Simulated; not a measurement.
# CdS: reflectivity and absorption

Hawleyite (CdS), space group F4̄3m (No. 216), with a = 5.833 Å. The program computed the response with r²SCAN, for independent particles, on a mesh of 10 × 10 × 10 k-points with the bands interpolated in between, with Gaussian lines of 0.17 eV full width. The curves follow from the dielectric function.

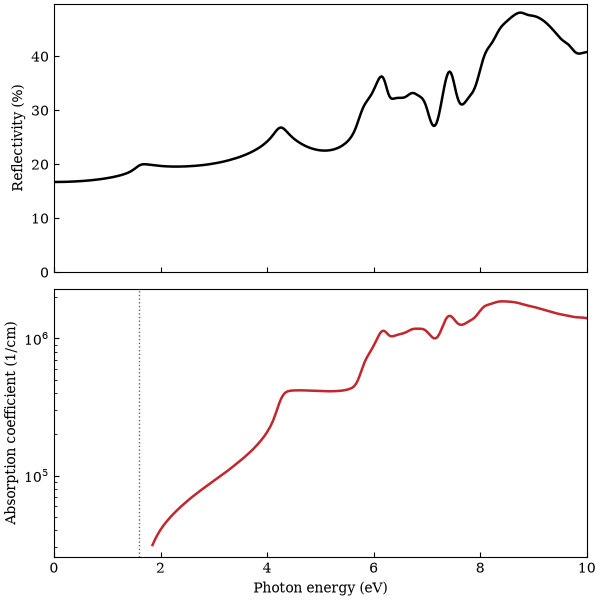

At normal incidence a surface in air reflects 17.4 % of light of 1.0 eV. In the range shown reflectivity peaks at 8.8 eV with 48 %. The dotted line marks the smallest vertical gap, 1.59 eV. The absorption curve is drawn from 1.8 eV on, since nearer the gap the width of the lines shapes it. At 3.0 eV the coefficient is 92000 per cm, so the intensity falls to 1/e within 109 nm.

Excitons are missing, so measured absorption is stronger near its onset. Local fields are left out too. r²SCAN as a rule gives too small a gap, so direct absorption probably starts at a higher energy in the real crystal.

Run time: 13 s on 4 threads of Arm Neoverse V2, shared host (SCF, optical response and bands, r2SCAN, CdS, 2 atoms, k-mesh 7×7×7, cutoff 500 eV, dense mesh 10×10×10).
